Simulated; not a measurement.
**C₂H₈GeS: single points with varied inputs**

How do the results and run time of C₂H₈GeS respond when the settings are drawn wide?

Method: the settings change from run to run; program: unnamed code, Gaussian basis.

## 1. The geometry

An earlier PBE0-D4 in a triple-zeta def2 set relaxation fixed the geometry.

SMILES `C[S][GeH2][CH3]`, 12 atoms, charge 0, spin multiplicity 1.

Atoms are counted from 1 here; the program's logs count them from 0.

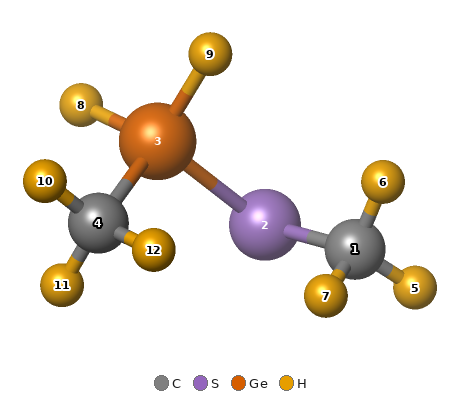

The geometry (carbon grey, sulfur purple, germanium orange, hydrogen amber); atoms are numbered from 1 in the order of the file.

## 2. B97/pcseg-2

File in.yaml:

```yaml
crystal:
  periodic: [false, false, false]
  atoms:
    - {symbol: C, position_ang: [0.404158, 2.019475, 0.261878]}
    - {symbol: S, position_ang: [-0.755003, 1.368297, -0.971437]}
    - {symbol: Ge, position_ang: [-1.062565, -0.668569, -0.146857]}
    - {symbol: C, position_ang: [0.582889, -1.715349, -0.219142]}
    - {symbol: H, position_ang: [0.598587, 3.058032, -0.005994]}
    - {symbol: H, position_ang: [-0.027715, 1.992676, 1.263081]}
    - {symbol: H, position_ang: [1.349436, 1.476509, 0.251643]}
    - {symbol: H, position_ang: [-2.165334, -1.295653, -1.015522]}
    - {symbol: H, position_ang: [-1.543136, -0.538092, 1.314331]}
    - {symbol: H, position_ang: [0.406101, -2.718145, 0.174290]}
    - {symbol: H, position_ang: [0.926972, -1.792417, -1.250703]}
    - {symbol: H, position_ang: [1.362610, -1.241864, 0.378633]}
basis:
  gaussian: {orbitals: pcseg-2}
hamiltonian: {xc: {name: B97}}
output: {forces: true}
```

Run with:

```console
$ dft run in.yaml --threads 4 --pin off --events-out ev --progress --plain --max-ram 10444MiB
```

Log:

```text
Functional definition: B97
  name "B97"
  cite "Becke, J. Chem. Phys. 107, 8554 (1997) doi:10.1063/1.475007"
  parameter cx = 0.1943
  parameter cx0 = 0.8094
  parameter cx1 = 0.5073
  parameter cx2 = 0.7481
  parameter css0 = 0.1737
  parameter css1 = 2.3487
  parameter css2 = -2.4868
  parameter cos0 = 0.9454
  parameter cos1 = 0.7471
  parameter cos2 = -4.5961
  exchange = spin_sum(e_x_unif_s*poly(b97_u_x, cx0, cx1, cx2)) + cx*exact_x
  correlation = spin_sum(e_c_pw_same_spin*poly(b97_u_same, css0, css1, css2))
      + integral(e_c_pw_opposite_spin*poly(b97_u_opposite, cos0, cos1, cos2))
1383 factors; their error is unknown
mean field evaluation 1: about -69545.9612 eV, gradient 6.9e1 eV
mean field evaluation 2: about -69538.0567 eV, gradient 8.2e1 eV
mean field evaluation 4: about -69556.4710 eV, gradient 3.1e0 eV
mean field evaluation 8: about -69556.4943 eV, gradient 4.7e-2 eV
mean field evaluation 16: about -69556.6864 eV, gradient 1.6e-4 eV
mean field -69556.68644282 eV, -2556.1610795581 hartree, gradient 3.6e-5 eV, S^2 0.000000; 0 other end points of the search recorded, 0 dependent functions left out
the calculation of the forces begins
reference -69556.68647874 eV, -2556.1610808783 hartree; 34, 34 occupied and 215, 215 virtual orbitals, 1383 factors
Total energy: -69556.68647874 eV, -2556.1610808783 hartree
Atom 0 at     0.404158     2.019475     0.261878 Å, force     0.227596     0.161915     0.227928 eV/Å
Atom 1 at    -0.755003     1.368297    -0.971437 Å, force    -0.215362     0.132766    -0.358153 eV/Å
Atom 2 at    -1.062565    -0.668569    -0.146857 Å, force    -0.216453    -0.145699     0.078901 eV/Å
Atom 3 at     0.582889    -1.715349    -0.219142 Å, force     0.161113    -0.124762    -0.003043 eV/Å
Atom 4 at     0.598587     3.058032    -0.005994 Å, force     0.010348     0.012981     0.007593 eV/Å
Atom 5 at    -0.027715     1.992676     1.263081 Å, force     0.010407     0.011072     0.017967 eV/Å
Atom 6 at     1.349436     1.476509     0.251643 Å, force     0.017524     0.009958     0.011931 eV/Å
Atom 7 at    -2.165334    -1.295653    -1.015522 Å, force    -0.025265    -0.014509    -0.011309 eV/Å
Atom 8 at    -1.543136    -0.538092     1.314331 Å, force    -0.016090    -0.002180     0.029413 eV/Å
Atom 9 at     0.406101    -2.718145     0.174290 Å, force     0.007601    -0.024377     0.005226 eV/Å
Atom 10 at     0.926972    -1.792417    -1.250703 Å, force     0.016724    -0.012574    -0.014907 eV/Å
Atom 11 at     1.362610    -1.241864     0.378633 Å, force     0.021857    -0.004590     0.008452 eV/Å
Dipole moment:     0.271132    -0.161844     0.250019 e Å
```

Wall time 3.1 s (4 threads of AMD EPYC 9R45, shared host); peak memory 0.79 GiB.

Largest force 0.438 eV/Å, dipole 1.93 D.

## 3. BCCD(T)/def2-mTZVPP

Set apart from the defaults: a grid of angular degree 11, correlated electrons set to outside_noble_gas.

Changes to in.yaml since step 2:

```diff
@@ -16,4 +16,4 @@
 basis:
-  gaussian: {orbitals: pcseg-2}
-hamiltonian: {xc: {name: B97}}
-output: {forces: true}
+  gaussian: {orbitals: def2-mTZVPP, final_grid: {core_spheres: 5, valence_spheres: 4, degree: 11}}
+hamiltonian: {xc: {name: HF}}
+correlation: {method: bccd_t, electrons: outside_noble_gas}
```

The command is unchanged.

Log:

```text
Functional definition: HF
  name "HF"
  cite "Fock, Z. Phys. 61, 126 (1930) doi:10.1007/BF01340294"
  parent pbe
  exchange = exact_x
  correlation = 0
1327 factors; integrals over basis functions are off by at most 1.4e-3 eV
mean field evaluation 1: about -69477.9520 eV, gradient 2.6e1 eV
mean field evaluation 2: about -69477.9545 eV, gradient 2.6e1 eV
mean field evaluation 4: about -69479.9526 eV, gradient 3.5e0 eV
mean field evaluation 8: about -69479.9849 eV, gradient 2.3e-4 eV
mean field evaluation 16: about -69479.9828 eV, gradient 2.0e-1 eV
mean field -69479.98494944 eV, -2553.3423516666 hartree, gradient 1.8e-6 eV, S^2 0.000000; 0 other end points of the search recorded, 0 dependent functions left out
21 core orbitals not correlated: weight in the atoms' cores, before any rotation towards them, 0.999 or more for the frozen orbitals, at most 0.000 for the correlated occupied ones
reference -69479.98494944 eV, -2553.3423516666 hartree; 13, 13 occupied and 107, 107 virtual orbitals, 1327 factors
second order -15.04566368 eV of doubles, -0.00000000 eV of singles
cycle   1  -16.12577361 eV  change    -1.1e0 eV  update   8.5e-2
cycle   2  -16.56211495 eV  change   -4.4e-1 eV  update   2.7e-2
cycle   3  -16.61867674 eV  change   -5.7e-2 eV  update   9.7e-3
cycle   4  -16.61828619 eV  change    3.9e-4 eV  update   2.5e-3
cycle   5  -16.61712127 eV  change    1.2e-3 eV  update   8.0e-4
cycle   6  -16.61694632 eV  change    1.7e-4 eV  update   2.3e-4
cycle   7  -16.61692468 eV  change    2.2e-5 eV  update   6.7e-5
cycle   8  -16.61692945 eV  change   -4.8e-6 eV  update   2.3e-5
perturbative correction -0.57658844 eV, -0.0211892345 hartree
Total energy: -69497.17846733 eV, -2553.9742017949 hartree
```

Wall time 3.7 s (4 threads of AMD EPYC 9R45, shared host); peak memory 1.1 GiB.

## 4. B2PLYP/x2c-TZVPPall

Set apart from the defaults: high accuracy.

Changes to in.yaml since step 3:

```diff
@@ -16,4 +16,5 @@
 basis:
-  gaussian: {orbitals: def2-mTZVPP, final_grid: {core_spheres: 5, valence_spheres: 4, degree: 11}}
-hamiltonian: {xc: {name: HF}}
-correlation: {method: bccd_t, electrons: outside_noble_gas}
+  gaussian: {orbitals: x2c-TZVPPall}
+hamiltonian: {xc: {name: B2PLYP}}
+accuracy: high
+output: {forces: true}
```

Same command.

Log:

```text
Functional definition: B2PLYP
  name "B2PLYP"
  cite "Grimme, J. Chem. Phys. 124, 034108 (2006) doi:10.1063/1.2148954"
  cite "Becke, Phys. Rev. A 38, 3098 (1988) doi:10.1103/PhysRevA.38.3098"
  cite "Lee, Yang & Parr, Phys. Rev. B 37, 785 (1988) doi:10.1103/PhysRevB.37.785"
  parameter a = 0.53
  parameter c = 0.27
  exchange = (1 - a)*b88_x + a*exact_x
  correlation = (1 - c)*lyp_c + c*(mp2_os + mp2_ss)
4650 factors; integrals over basis functions are off by at most 3.4e-8 eV
mean field evaluation 1: about -70155.0922 eV, gradient 4.9e1 eV
mean field evaluation 2: about -70155.2115 eV, gradient 4.9e1 eV
mean field evaluation 4: about -70160.3628 eV, gradient 4.1e0 eV
mean field evaluation 8: about -70160.3967 eV, gradient 8.9e-2 eV
mean field evaluation 16: about -70160.3967 eV, gradient 6.2e-5 eV
mean field -70160.39669587 eV, -2578.3470221483 hartree, gradient 6.5e-8 eV, S^2 0.000000; 0 other end points of the search recorded, 0 dependent functions left out
16 core orbitals not correlated: weight in the atoms' cores, before any rotation towards them, 1.000 or more for the frozen orbitals, at most 0.000 for the correlated occupied ones
reference -70160.39672628 eV, -2578.3470232660 hartree; 18, 18 occupied and 230, 230 virtual orbitals, 4650 factors
second order -26.67531249 eV of doubles, -0.00000000 eV of singles
the calculation of the forces begins
Total energy: -70167.59906066 eV, -2578.6117041723 hartree
Relativity: scalar
Atom 0 at     0.404158     2.019475     0.261878 Å, force     0.211673     0.137811     0.218326 eV/Å
Atom 1 at    -0.755003     1.368297    -0.971437 Å, force    -0.146444     0.003837    -0.198337 eV/Å
Atom 2 at    -1.062565    -0.668569    -0.146857 Å, force    -0.215971    -0.127760     0.100638 eV/Å
Atom 3 at     0.582889    -1.715349    -0.219142 Å, force     0.125994    -0.097725    -0.004883 eV/Å
Atom 4 at     0.598587     3.058032    -0.005994 Å, force    -0.015319    -0.104011     0.032291 eV/Å
Atom 5 at    -0.027715     1.992676     1.263081 Å, force     0.056912     0.002866    -0.099942 eV/Å
Atom 6 at     1.349436     1.476509     0.251643 Å, force    -0.097688     0.061789     0.013663 eV/Å
Atom 7 at    -2.165334    -1.295653    -1.015522 Å, force     0.139473     0.077188     0.115793 eV/Å
Atom 8 at    -1.543136    -0.538092     1.314331 Å, force     0.056221    -0.023460    -0.183379 eV/Å
Atom 9 at     0.406101    -2.718145     0.174290 Å, force     0.009299     0.098423    -0.038002 eV/Å
Atom 10 at     0.926972    -1.792417    -1.250703 Å, force    -0.040005     0.010475     0.101086 eV/Å
Atom 11 at     1.362610    -1.241864     0.378633 Å, force    -0.084145    -0.039431    -0.057253 eV/Å
Dipole moment:     0.258538    -0.151159     0.232470 e Å
```

It took 25 s on 4 threads of AMD EPYC 9R45, shared host; peak memory 2.2 GiB.

Largest force 0.334 eV/Å, dipole 1.82 D.

## 5. B97M-V/x2c-TZVPPall

This run has a point charge of 0.50 e beside it.

Changes to in.yaml since step 4:

```diff
@@ -16,5 +16,3 @@
 basis:
-  gaussian: {orbitals: x2c-TZVPPall}
-hamiltonian: {xc: {name: B2PLYP}}
-accuracy: high
-output: {forces: true}
+  gaussian: {orbitals: x2c-TZVPPall, point_charges: [{charge: 0.50, position_ang: [4.401, 0.857, -0.331]}]}
+hamiltonian: {xc: {name: B97M-V}}
```

Launched as before.

Log:

```text
Functional definition: B97M-V
  name "B97M-V"
  cite "Mardirossian & Head-Gordon, J. Chem. Phys. 142, 074111 (2015) doi:10.1063/1.4907719"
  cite "Becke, J. Chem. Phys. 107, 8554 (1997) doi:10.1063/1.475007"
  cite "Vydrov & Van Voorhis, J. Chem. Phys. 133, 244103 (2010) doi:10.1063/1.3521275"
  # Of w^i u^j: cxij and so on, Table III.
  parameter cx00 = 1.000
  parameter cx01 = 1.308
  parameter cx02 = 1.901
  parameter cx10 = 0.416
  parameter cx11 = 3.070
  parameter css00 = 1.000
  parameter css02 = -1.855
  parameter css10 = -5.668
  parameter css32 = -20.497
  parameter css42 = -20.364
  parameter cos00 = 1.000
  parameter cos01 = 1.573
  parameter cos03 = -6.298
  parameter cos10 = 2.535
  parameter cos32 = -6.427
  parameter b = 6.0
  parameter c = 0.01
  gx(w, u) = cx00 + cx01*u + cx02*u^2 + (cx10 + cx11*u)*w
  gss(w, u) = css00 + css02*u^2 + css10*w + (css32*w^3 + css42*w^4)*u^2
  gos(w, u) = cos00 + cos01*u + cos03*u^3 + cos10*w + cos32*w^3*u^2
  exchange = spin_sum(e_x_unif_s*gx(b97_w, b97_u_x))
  correlation = spin_sum(e_c_pw_mod_same_spin*gss(b97_w, b97_u_same))
      + integral(e_c_pw_mod_opposite_spin*gos(b97_w_opposite, b97_u_opposite)) + vv10(b, c)
1504 factors; their error is unknown
mean field evaluation 1: about -70157.0596 eV, gradient 6.9e1 eV
mean field evaluation 2: about -70144.2194 eV, gradient 9.3e1 eV
mean field evaluation 4: about -70167.8535 eV, gradient 4.5e0 eV
mean field evaluation 8: about -70167.9101 eV, gradient 2.6e-1 eV
mean field evaluation 16: about -70167.8783 eV, gradient 2.1e-3 eV
mean field -70167.87834997 eV, -2578.6219678654 hartree, gradient 4.6e-5 eV, S^2 0.000000; 0 other end points of the search recorded, 0 dependent functions left out
reference -70167.87841478 eV, -2578.6219702469 hartree; 34, 34 occupied and 230, 230 virtual orbitals, 1504 factors
Total energy: -70167.87841478 eV, -2578.6219702469 hartree
Relativity: scalar
```

It took 3.6 s on 4 threads of AMD EPYC 9R45, shared host.

## 6. B3LYP5/def2-mTZVP

Set apart from the defaults: multiplicity 3, coordinates scaled by 1.25.

File in.yaml:

```yaml
crystal:
  periodic: [false, false, false]
  atoms:
    - {symbol: C, position_ang: [0.505197, 2.524344, 0.327347]}
    - {symbol: S, position_ang: [-0.943754, 1.710371, -1.214296]}
    - {symbol: Ge, position_ang: [-1.328207, -0.835711, -0.183572]}
    - {symbol: C, position_ang: [0.728611, -2.144186, -0.273928]}
    - {symbol: H, position_ang: [0.748234, 3.822540, -0.007492]}
    - {symbol: H, position_ang: [-0.034643, 2.490846, 1.578852]}
    - {symbol: H, position_ang: [1.686795, 1.845636, 0.314554]}
    - {symbol: H, position_ang: [-2.706667, -1.619566, -1.269402]}
    - {symbol: H, position_ang: [-1.928920, -0.672615, 1.642913]}
    - {symbol: H, position_ang: [0.507627, -3.397682, 0.217863]}
    - {symbol: H, position_ang: [1.158715, -2.240521, -1.563379]}
    - {symbol: H, position_ang: [1.703263, -1.552330, 0.473292]}
basis:
  gaussian: {orbitals: def2-mTZVP}
magnetization: {spin_polarized: true, initial_magnetization: 2}
hamiltonian: {xc: {name: B3LYP5}}
output: {forces: true}
```

Launched as before.

Log:

```text
Functional definition: B3LYP5
  name "B3LYP5"
  cite "Stephens, Devlin, Chabalowski & Frisch, J. Phys. Chem. 98, 11623 (1994) doi:10.1021/j100096a001"
  cite "Becke, Phys. Rev. A 38, 3098 (1988) doi:10.1103/PhysRevA.38.3098"
  cite "Lee, Yang & Parr, Phys. Rev. B 37, 785 (1988) doi:10.1103/PhysRevB.37.785"
  cite "Vosko, Wilk & Nusair, Can. J. Phys. 58, 1200 (1980) doi:10.1139/p80-159"
  parameter a0 = 0.2
  parameter ax = 0.72
  parameter ac = 0.81
  exchange = (1 - a0 - ax)*slater_x + ax*b88_x + a0*exact_x
  correlation = (1 - ac)*vwn5_c + ac*lyp_c
1172 factors; integrals over basis functions are off by at most 9.7e-4 eV
mean field evaluation 1: about -69534.8393 eV, gradient 4.0e1 eV
mean field evaluation 2: about -69499.9020 eV, gradient 7.4e1 eV
mean field evaluation 4: about -69542.7680 eV, gradient 8.7e0 eV
mean field evaluation 8: about -69543.3801 eV, gradient 8.1e-1 eV
mean field evaluation 16: about -69543.3891 eV, gradient 1.8e-2 eV
mean field evaluation 32: about -69543.3891 eV, gradient 5.0e-5 eV
mean field evaluation 64: about -69543.3064 eV, gradient 2.4e0 eV
mean field -69543.38911730 eV, -2555.6724118585 hartree, gradient 2.4e-5 eV, S^2 2.024278; 6 other end points of the search recorded, 0 dependent functions left out
the calculation of the forces begins
reference -69543.38945241 eV, -2555.6724241738 hartree; 35, 33 occupied and 85, 87 virtual orbitals, 1172 factors
Total energy: -69543.38945241 eV, -2555.6724241738 hartree
Atom 0 at     0.505197     2.524344     0.327347 Å, force     1.358674     1.403725     1.240241 eV/Å
Atom 1 at    -0.943754     1.710371    -1.214296 Å, force     2.096262     1.391283     2.114991 eV/Å
Atom 2 at    -1.328207    -0.835711    -0.183572 Å, force    -0.353469    -1.340139     0.456065 eV/Å
Atom 3 at     0.728611    -2.144186    -0.273928 Å, force     2.198126    -1.633771    -0.033971 eV/Å
Atom 4 at     0.748234     3.822540    -0.007492 Å, force    -0.916688    -4.367588     0.979464 eV/Å
Atom 5 at    -0.034643     2.490846     1.578852 Å, force     1.576063    -0.092743    -4.297115 eV/Å
Atom 6 at     1.686795     1.845636     0.314554 Å, force    -4.092446     2.021129    -0.152005 eV/Å
Atom 7 at    -2.706667    -1.619566    -1.269402 Å, force     1.348913     0.617955     1.238831 eV/Å
Atom 8 at    -1.928920    -0.672615     1.642913 Å, force     0.504387    -0.345141    -1.720634 eV/Å
Atom 9 at     0.507627    -3.397682     0.217863 Å, force     0.772022     3.952538    -1.586964 eV/Å
Atom 10 at     1.158715    -2.240521    -1.563379 Å, force    -1.372845     0.285998     4.151433 eV/Å
Atom 11 at     1.703263    -1.552330     0.473292 Å, force    -3.118999    -1.893246    -2.390335 eV/Å
Dipole moment:     0.449536     0.681601     0.091570 e Å
```

Wall time 2.9 s (4 threads of AMD EPYC 9R45, shared host).

Largest force 4.578 eV/Å, dipole 3.95 D, ⟨S²⟩ 2.024.

## 7. RPA/cc-pVTZ

This run has high accuracy, the search for lower states set to light.

File in.yaml:

```yaml
crystal:
  periodic: [false, false, false]
  atoms:
    - {symbol: C, position_ang: [0.404158, 2.019475, 0.261878]}
    - {symbol: S, position_ang: [-0.755003, 1.368297, -0.971437]}
    - {symbol: Ge, position_ang: [-1.062565, -0.668569, -0.146857]}
    - {symbol: C, position_ang: [0.582889, -1.715349, -0.219142]}
    - {symbol: H, position_ang: [0.598587, 3.058032, -0.005994]}
    - {symbol: H, position_ang: [-0.027715, 1.992676, 1.263081]}
    - {symbol: H, position_ang: [1.349436, 1.476509, 0.251643]}
    - {symbol: H, position_ang: [-2.165334, -1.295653, -1.015522]}
    - {symbol: H, position_ang: [-1.543136, -0.538092, 1.314331]}
    - {symbol: H, position_ang: [0.406101, -2.718145, 0.174290]}
    - {symbol: H, position_ang: [0.926972, -1.792417, -1.250703]}
    - {symbol: H, position_ang: [1.362610, -1.241864, 0.378633]}
basis:
  gaussian: {orbitals: cc-pVTZ}
hamiltonian: {xc: {name: HF}}
correlation: {method: rpa}
accuracy: high
scf: {lower_state_search: light}
```

Launched as before.

Log:

```text
Functional definition: HF
  name "HF"
  cite "Fock, Z. Phys. 61, 126 (1930) doi:10.1007/BF01340294"
  parent pbe
  exchange = exact_x
  correlation = 0
4441 factors; integrals over basis functions are off by at most 8.4e-9 eV
mean field evaluation 1: about -69478.7650 eV, gradient 3.0e1 eV
mean field evaluation 2: about -69478.9895 eV, gradient 3.0e1 eV
mean field evaluation 4: about -69481.5434 eV, gradient 3.3e0 eV
mean field evaluation 8: about -69481.5868 eV, gradient 1.9e-1 eV
mean field evaluation 16: about -69481.5870 eV, gradient 3.4e-8 eV
mean field -69481.58702533 eV, -2553.4012268697 hartree, gradient 3.4e-8 eV, S^2 0.000000; 0 other end points of the search recorded, 0 dependent functions left out
16 core orbitals not correlated: weight in the atoms' cores, before any rotation towards them, 1.000 or more for the frozen orbitals, at most 0.000 for the correlated occupied ones
reference -69481.58702533 eV, -2553.4012268697 hartree; 18, 18 occupied and 215, 215 virtual orbitals, 4441 factors
Total energy: -69506.30622192 eV, -2554.3096405889 hartree
```

It took 9.5 s on 4 threads of AMD EPYC 9R45, shared host; peak memory 2.1 GiB.

## 8. B97/STO-3G

Options: atoms shaken by 0.03 Å.

File in.yaml:

```yaml
crystal:
  periodic: [false, false, false]
  atoms:
    - {symbol: C, position_ang: [0.378119, 2.031325, 0.287525]}
    - {symbol: S, position_ang: [-0.720684, 1.335469, -0.946999]}
    - {symbol: Ge, position_ang: [-1.051251, -0.672955, -0.138160]}
    - {symbol: C, position_ang: [0.613004, -1.679645, -0.172423]}
    - {symbol: H, position_ang: [0.620712, 3.090028, 0.015445]}
    - {symbol: H, position_ang: [0.005123, 2.005692, 1.294705]}
    - {symbol: H, position_ang: [1.363202, 1.484599, 0.222531]}
    - {symbol: H, position_ang: [-2.216321, -1.283438, -0.937754]}
    - {symbol: H, position_ang: [-1.565771, -0.562053, 1.310267]}
    - {symbol: H, position_ang: [0.404666, -2.755039, 0.139436]}
    - {symbol: H, position_ang: [0.971691, -1.800443, -1.246971]}
    - {symbol: H, position_ang: [1.360727, -1.231233, 0.363485]}
basis:
  gaussian: {orbitals: STO-3G}
hamiltonian: {xc: {name: B97}}
output: {forces: true}
```

The command is unchanged.

Log:

```text
Functional definition: B97
  name "B97"
  cite "Becke, J. Chem. Phys. 107, 8554 (1997) doi:10.1063/1.475007"
  parameter cx = 0.1943
  parameter cx0 = 0.8094
  parameter cx1 = 0.5073
  parameter cx2 = 0.7481
  parameter css0 = 0.1737
  parameter css1 = 2.3487
  parameter css2 = -2.4868
  parameter cos0 = 0.9454
  parameter cos1 = 0.7471
  parameter cos2 = -4.5961
  exchange = spin_sum(e_x_unif_s*poly(b97_u_x, cx0, cx1, cx2)) + cx*exact_x
  correlation = spin_sum(e_c_pw_same_spin*poly(b97_u_same, css0, css1, css2))
      + integral(e_c_pw_opposite_spin*poly(b97_u_opposite, cos0, cos1, cos2))
531 factors; integrals over basis functions are off by at most 3.1e-5 eV
mean field evaluation 1: about -68755.8160 eV, gradient 2.3e1 eV
mean field evaluation 2: about -68756.5251 eV, gradient 1.6e1 eV
mean field evaluation 4: about -68757.5356 eV, gradient 5.8e-1 eV
mean field evaluation 8: about -68757.4851 eV, gradient 8.9e-3 eV
mean field -68757.48514188 eV, -2526.7909734667 hartree, gradient 4.2e-5 eV, S^2 0.000000; 0 other end points of the search recorded, 0 dependent functions left out
the calculation of the forces begins
reference -68757.48515856 eV, -2526.7909740798 hartree; 34, 34 occupied and 11, 11 virtual orbitals, 531 factors
Total energy: -68757.48515856 eV, -2526.7909740798 hartree
Atom 0 at     0.378119     2.031325     0.287525 Å, force     2.442286     0.214513    -1.136295 eV/Å
Atom 1 at    -0.720684     1.335469    -0.946999 Å, force    -1.168088    -0.106217    -0.956763 eV/Å
Atom 2 at    -1.051251    -0.672955    -0.138160 Å, force    -1.235094    -0.893744     1.031438 eV/Å
Atom 3 at     0.613004    -1.679645    -0.172423 Å, force    -4.078545    -2.839004    -3.701018 eV/Å
Atom 4 at     0.620712     3.090028     0.015445 Å, force    -0.405958    -0.575842     0.191874 eV/Å
Atom 5 at     0.005123     2.005692     1.294705 Å, force    -0.376295    -0.041884     1.165602 eV/Å
Atom 6 at     1.363202     1.484599     0.222531 Å, force    -0.657889     0.507672     0.596545 eV/Å
Atom 7 at    -2.216321    -1.283438    -0.937754 Å, force     1.807520     0.747622     0.975553 eV/Å
Atom 8 at    -1.565771    -0.562053     1.310267 Å, force     0.757001    -0.173124    -1.812145 eV/Å
Atom 9 at     0.404666    -2.755039     0.139436 Å, force     0.601832     1.465069     0.164077 eV/Å
Atom 10 at     0.971691    -1.800443    -1.246971 Å, force    -0.341202     0.424027     1.311281 eV/Å
Atom 11 at     1.360727    -1.231233     0.363485 Å, force     2.654430     1.270911     2.169853 eV/Å
Dipole moment:     0.091590    -0.113875     0.120067 e Å
```

Wall time 0.75 s (4 threads of AMD EPYC 9R45, shared host).

Largest force 6.196 eV/Å, dipole 0.91 D.

(Part 1 of 2 ends here.)
